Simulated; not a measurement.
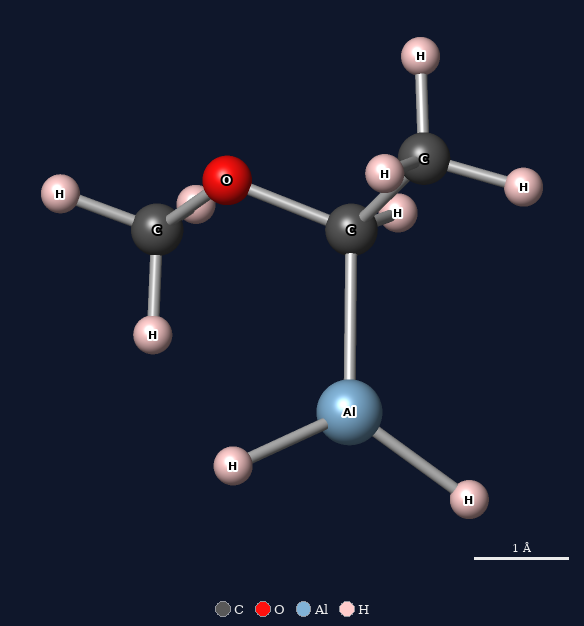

Figure 1. The starting structure (ball-and-stick view, seen at a tilt). Sticks mark near contacts. Bond lengths as drawn: Al–C 2.02 Å, Al–H 1.61 Å, C–C 1.53 Å, C–H 1.11 to 1.13 Å and C–O 1.40 to 1.43 Å.

# Run report: C3H9AlO, geometry relaxation (part 1 of 2)

System: C3H9AlO, SMILES CO[CH](C)[AlH2].
Method: RKS PBE0-D4/def2-TZVP.

The geometry: PBE-D4/def2-SVP start. Figures and captions count atoms from 1; the log counts them from 0 in places.

## Input
```yaml
crystal:
  periodic: [false, false, false]
  atoms:
    - {symbol: C, position_ang: [-1.585710, -0.550768, 1.136197]}
    - {symbol: O, position_ang: [-0.581603, -1.001549, 0.273696]}
    - {symbol: C, position_ang: [0.483973, -0.052156, 0.141092]}
    - {symbol: C, position_ang: [1.595462, -0.710597, -0.680845]}
    - {symbol: Al, position_ang: [-0.144354, 1.595367, -0.836129]}
    - {symbol: H, position_ang: [-1.222835, -0.416624, 2.186192]}
    - {symbol: H, position_ang: [-2.412327, -1.288272, 1.133556]}
    - {symbol: H, position_ang: [-2.008204, 0.441600, 0.806729]}
    - {symbol: H, position_ang: [0.895698, 0.189903, 1.155478]}
    - {symbol: H, position_ang: [2.487210, -0.052925, -0.739664]}
    - {symbol: H, position_ang: [1.910824, -1.669350, -0.215176]}
    - {symbol: H, position_ang: [1.267932, -0.949892, -1.715501]}
    - {symbol: H, position_ang: [0.705297, 2.960971, -0.791035]}
    - {symbol: H, position_ang: [-1.404363, 1.475093, -1.825689]}
basis:
  gaussian: {orbitals: def2-TZVP}
hamiltonian: {xc: pbe0, dispersion: d4}
relax: {f_tol: 0.005, max_steps: 150}
```

Run as:
```bash
dft run in.yaml --threads 4 --pin off --events-out ev --progress --plain --max-ram 10444MiB
```

## Log
```
Functional definition: PBE0
  name "PBE0"
  cite "Adamo & Barone, J. Chem. Phys. 110, 6158 (1999) doi:10.1063/1.478522"
  cite "Perdew, Burke & Ernzerhof, Phys. Rev. Lett. 77, 3865 (1996) doi:10.1103/PhysRevLett.77.3865"
  parent pbe
  parameter a = 0.25
  parameter kappa = 0.804
  parameter beta = 0.06672455060314922
  exchange = (1 - a)*pbe_x(kappa = kappa, mu = beta*pi^2/3) + a*exact_x
  correlation = pbe_c(beta = beta)
1366 factors; their error is unknown
mean field evaluation 1: about -11884.9319 eV, gradient 6.0e1 eV
mean field evaluation 2: about -11875.4784 eV, gradient 8.6e1 eV
mean field evaluation 4: about -11893.3067 eV, gradient 5.6e0 eV
mean field evaluation 8: about -11893.3711 eV, gradient 4.9e-1 eV
mean field evaluation 16: about -11893.3715 eV, gradient 2.5e-5 eV
mean field -11893.37146026 eV, -437.0733395478 hartree, gradient 2.5e-5 eV, S^2 0.000000; 0 other end points of the search recorded, 0 dependent functions left out
the calculation of the forces begins
reference -11893.37150001 eV, -437.0733410086 hartree; 24, 24 occupied and 191, 191 virtual orbitals, 1366 factors
relax step   1: F+E_penalty+E_count = -11893.59582571 eV  Δ(F+E_penalty+E_count) = +0.000e0 eV  max|allowed force component| = 5.699e-1 eV/Å  Δτ_max = 0.0000 Å  (28 SCF iters, accepted)
these checks for a lower state are left out or cut short: starts, cluster_reference, orbital_swaps, neighbouring_geometries, increment
1366 factors; their error is unknown
mean field -11893.41687910 eV, -437.0750086596 hartree, gradient 9.0e-6 eV, S^2 0.000000; 0 other end points of the search recorded, 0 dependent functions left out
[... from here on the field's lines of each further geometry are left out, up to the last ...]
relax step   2: F+E_penalty+E_count = -11893.64229262 eV  Δ(F+E_penalty+E_count) = -4.647e-2 eV  max|allowed force component| = 1.940e-1 eV/Å  Δτ_max = 0.0343 Å  (32 SCF iters, accepted)
relax step   3: F+E_penalty+E_count = -11893.64691768 eV  Δ(F+E_penalty+E_count) = -4.625e-3 eV  max|allowed force component| = 3.421e-2 eV/Å  Δτ_max = 0.0212 Å  (34 SCF iters, accepted)
relax step   4: F+E_penalty+E_count = -11893.64737667 eV  Δ(F+E_penalty+E_count) = -4.590e-4 eV  max|allowed force component| = 2.124e-2 eV/Å  Δτ_max = 0.0148 Å  (33 SCF iters, accepted)
relax step   5: F+E_penalty+E_count = -11893.64784411 eV  Δ(F+E_penalty+E_count) = -4.674e-4 eV  max|allowed force component| = 2.113e-2 eV/Å  Δτ_max = 0.0325 Å  (30 SCF iters, accepted)
relax step   6: F+E_penalty+E_count = -11893.64692211 eV  Δ(F+E_penalty+E_count) = +9.220e-4 eV  max|allowed force component| = 6.780e-2 eV/Å  Δτ_max = 0.0163 Å  (34 SCF iters, rejected (line search))
relax step   7: F+E_penalty+E_count = -11893.64797383 eV  Δ(F+E_penalty+E_count) = -1.297e-4 eV  max|allowed force component| = 6.760e-3 eV/Å  Δτ_max = 0.0078 Å  (33 SCF iters, accepted)
relax step   8: F+E_penalty+E_count = -11893.64811859 eV  Δ(F+E_penalty+E_count) = -1.448e-4 eV  max|allowed force component| = 1.087e-2 eV/Å  Δτ_max = 0.0241 Å  (31 SCF iters, accepted)
relax step   9: F+E_penalty+E_count = -11893.64823779 eV  Δ(F+E_penalty+E_count) = -1.192e-4 eV  max|allowed force component| = 1.314e-2 eV/Å  Δτ_max = 0.0333 Å  (31 SCF iters, accepted)
relax step  10: F+E_penalty+E_count = -11893.64827551 eV  Δ(F+E_penalty+E_count) = -3.772e-5 eV  max|allowed force component| = 2.396e-2 eV/Å  Δτ_max = 0.0513 Å  (31 SCF iters, accepted)
relax step  11: F+E_penalty+E_count = -11893.64837900 eV  Δ(F+E_penalty+E_count) = -1.035e-4 eV  max|allowed force component| = 1.504e-2 eV/Å  Δτ_max = 0.0110 Å  (34 SCF iters, accepted)
relax step  12: F+E_penalty+E_count = -11893.64840595 eV  Δ(F+E_penalty+E_count) = -2.695e-5 eV  max|allowed force component| = 1.258e-2 eV/Å  Δτ_max = 0.0054 Å  (34 SCF iters, accepted)
relax step  13: F+E_penalty+E_count = -11893.64843204 eV  Δ(F+E_penalty+E_count) = -2.609e-5 eV  max|allowed force component| = 4.257e-3 eV/Å  Δτ_max = 0.0057 Å  (34 SCF iters, accepted)
the calculation of the forces begins
reference -11893.42315566 eV, -437.0752393189 hartree; 24, 24 occupied and 191, 191 virtual orbitals, 1366 factors
relax step  14: F+E_penalty+E_count = -11893.64843640 eV  Δ(F+E_penalty+E_count) = -4.354e-6 eV  max|allowed force component| = 2.525e-3 eV/Å  Δτ_max = 0.0063 Å  (34 SCF iters, accepted)
1366 factors; their error is unknown
mean field evaluation 128: about -11893.4231 eV, gradient 9.5e-4 eV
```

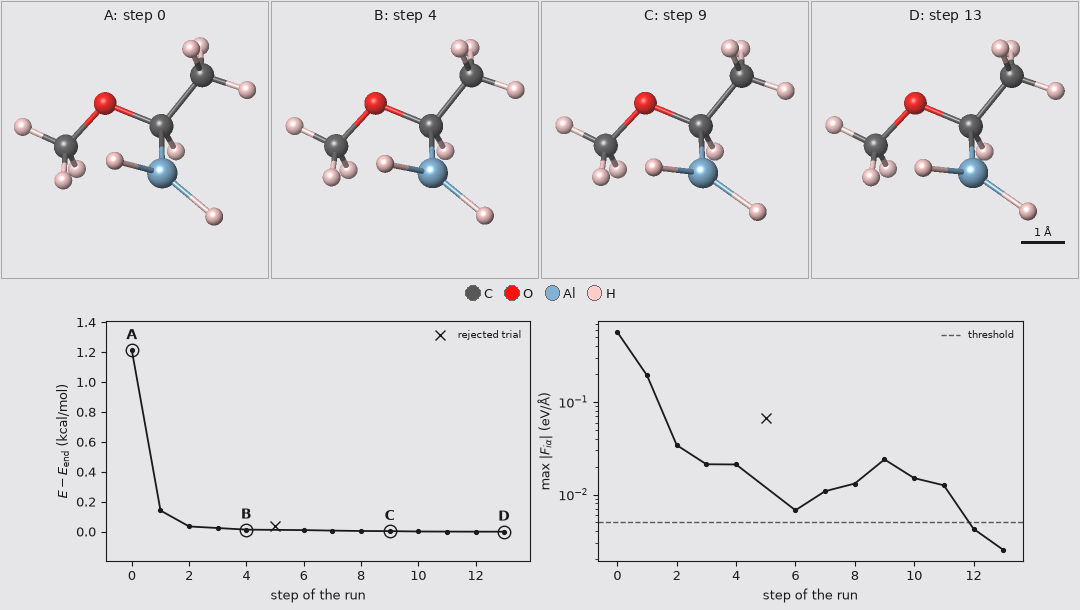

Figure 2. Frames of the relaxation (ball-and-stick view, seen at a tilt) above the curves, on which the letters mark them (the first geometry is step 0 here and step 1 in the log).

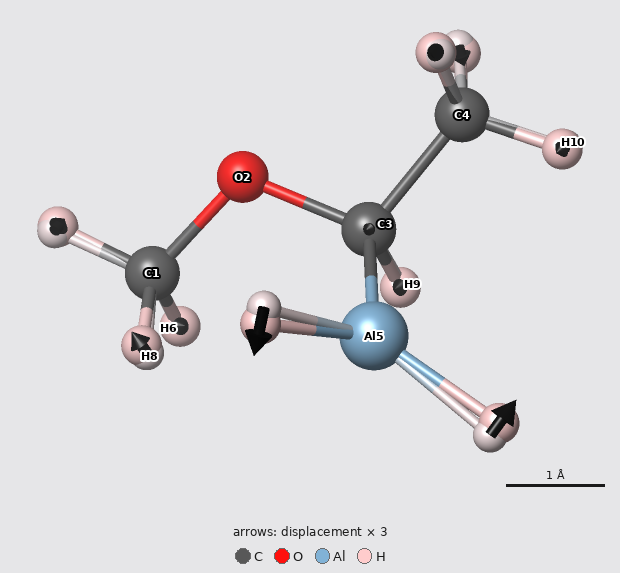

Figure 3. Start (faint) and end (solid) with the displacements as black arrows, magnified 3 times (ball-and-stick view, seen at a tilt). The two geometries are laid on each other by the best rigid fit. H14 moves most after the best rigid fit: 0.17 Å. By element the largest moves are H 0.17 Å, C 0.03 Å, Al 0.02 Å, O 0.01 Å. Among the contacts that change: C1–H8 1.128 → 1.105 Å, C3–Al5 2.016 → 1.996 Å, C1–H6 1.119 → 1.100 Å, C1–H7 1.108 → 1.091 Å. The energy falls by 1.21 kcal/mol in 13 geometry steps. Largest force component: 0.57 eV/Å at the start, 0.0025 eV/Å at the end. The line search rejected the trial step at point 5 (counted from 0) and went back. (Atoms are counted from 1 in the order of the input.)

```
mean field -11893.42311620 eV, -437.0752378686 hartree, gradient 8.0e-6 eV, S^2 0.000000; 1 other end points of the search recorded, 0 dependent functions left out
the calculation of the forces begins
reference -11893.42315566 eV, -437.0752393189 hartree; 24, 24 occupied and 191, 191 virtual orbitals, 1366 factors
Total energy: -11893.64847586 eV, -437.0835196835 hartree
Atom 0 at    -1.585740    -0.566117     1.118373 Å, force     0.000142    -0.000863    -0.000421 eV/Å
Atom 1 at    -0.576596    -1.003921     0.264322 Å, force    -0.001106     0.000820     0.000912 eV/Å
Atom 2 at     0.464559    -0.043122     0.124675 Å, force     0.000149    -0.002076    -0.000224 eV/Å
Atom 3 at     1.586455    -0.703243    -0.662365 Å, force     0.000812     0.000307    -0.000284 eV/Å
Atom 4 at    -0.127021     1.598253    -0.845211 Å, force     0.000177     0.002525    -0.000562 eV/Å
Atom 5 at    -1.211088    -0.390509     2.137702 Å, force     0.000140     0.000207    -0.000935 eV/Å
Atom 6 at    -2.359658    -1.333798     1.151522 Å, force     0.000516     0.000429    -0.000007 eV/Å
Atom 7 at    -2.046988     0.371870     0.759443 Å, force    -0.000352    -0.000282     0.000894 eV/Å
Atom 8 at     0.855149     0.206197     1.126666 Å, force    -0.000197     0.000550     0.000457 eV/Å
Atom 9 at     2.445269    -0.031911    -0.751998 Å, force     0.000483    -0.000062    -0.000110 eV/Å
Atom 10 at     1.922860    -1.617382    -0.163507 Å, force    -0.000578    -0.000014     0.000115 eV/Å
Atom 11 at     1.264012    -0.984106    -1.669650 Å, force     0.000177    -0.000079    -0.000041 eV/Å
Atom 12 at     0.817398     2.880479    -0.852473 Å, force    -0.001537    -0.001639    -0.000274 eV/Å
Atom 13 at    -1.461610     1.588110    -1.708599 Å, force     0.001175     0.000178     0.000481 eV/Å
Dipole moment:     0.041703     0.060981     0.193626 e Å
```

## Trajectory as extended XYZ (Å, eV, eV/Å), 14 frames, from step=1 to step=14
```
14
Properties=species:S:1:pos:R:3:forces:R:3 step=1 energy=-11893.59583
C    -1.5857   -0.5508    1.1362   -0.2463   0.2094   0.1971
O    -0.5816   -1.0015    0.2737    0.0355   0.2645   0.2310
C     0.4840   -0.0522    0.1411    0.0835   0.1016   0.1867
C     1.5955   -0.7106   -0.6808    0.1470  -0.2319  -0.0873
Al   -0.1444    1.5954   -0.8361    0.0452  -0.0543  -0.0711
H    -1.2228   -0.4166    2.1862   -0.1209  -0.1052  -0.5699
H    -2.4123   -1.2883    1.1336    0.4536   0.3498  -0.0295
H    -2.0082    0.4416    0.8067    0.2290  -0.5369   0.1237
H     0.8957    0.1899    1.1555   -0.2279  -0.1703  -0.4871
H     2.4872   -0.0529   -0.7397   -0.4375  -0.2826   0.0295
H     1.9108   -1.6693   -0.2152   -0.1436   0.4676  -0.2100
H     1.2679   -0.9499   -1.7155    0.1361   0.1448   0.5006
H     0.7053    2.9610   -0.7910   -0.1114  -0.1812   0.0254
H    -1.4044    1.4751   -1.8257    0.1575   0.0247   0.1609
14
Properties=species:S:1:pos:R:3:forces:R:3 step=2 energy=-11893.64229
C    -1.5761   -0.5450    1.1270   -0.1202   0.0834   0.0721
O    -0.5737   -1.0000    0.2744    0.0235   0.1190   0.0523
C     0.4800   -0.0469    0.1357    0.0332  -0.0514   0.0363
C     1.5850   -0.7126   -0.6744    0.0678  -0.0404  -0.0383
Al   -0.1379    1.5889   -0.8411    0.0132  -0.0468   0.0465
H    -1.2095   -0.3992    2.1598   -0.0424  -0.0290  -0.1725
H    -2.3839   -1.2847    1.1344    0.1220   0.1033   0.0015
H    -2.0018    0.4252    0.7832    0.0755  -0.1940   0.0504
H     0.8850    0.1886    1.1401   -0.0716  -0.0248  -0.1493
H     2.4630   -0.0567   -0.7414   -0.1046  -0.0863  -0.0015
H     1.9015   -1.6549   -0.2045   -0.0516   0.1484  -0.0563
H     1.2568   -0.9553   -1.6951    0.0407   0.0360   0.1463
H     0.7017    2.9425   -0.7689   -0.0094  -0.0288  -0.0036
H    -1.4031    1.4808   -1.8003    0.0238   0.0114   0.0162
14
Properties=species:S:1:pos:R:3:forces:R:3 step=3 energy=-11893.64692
C    -1.5770   -0.5444    1.1246   -0.0033   0.0099   0.0071
O    -0.5738   -0.9992    0.2749    0.0342  -0.0016  -0.0194
C     0.4785   -0.0487    0.1314   -0.0315  -0.0045  -0.0059
C     1.5841   -0.7122   -0.6747   -0.0132   0.0019   0.0037
Al   -0.1370    1.5877   -0.8324    0.0108  -0.0078  -0.0157
H    -1.2075   -0.3849    2.1480    0.0050   0.0005   0.0096
H    -2.3731   -1.2891    1.1441   -0.0008  -0.0110   0.0026
H    -2.0112    0.4101    0.7718   -0.0080   0.0048  -0.0105
H     0.8792    0.1911    1.1303    0.0103   0.0006   0.0156
H     2.4564   -0.0569   -0.7504   -0.0002   0.0060   0.0004
H     1.9031   -1.6440   -0.1983    0.0085  -0.0113   0.0113
H     1.2549   -0.9638   -1.6874   -0.0049  -0.0016  -0.0057
H     0.7103    2.9336   -0.7617    0.0065   0.0039   0.0071
H    -1.3999    1.4915   -1.7913   -0.0135   0.0102  -0.0002
```

The PBE0-D4/def2-TZVP relaxation behind this (14 atoms in its input) needed 29 s on 4 threads of Intel Xeon Platinum 8581C. The host was shared with other jobs. The program was a development build.
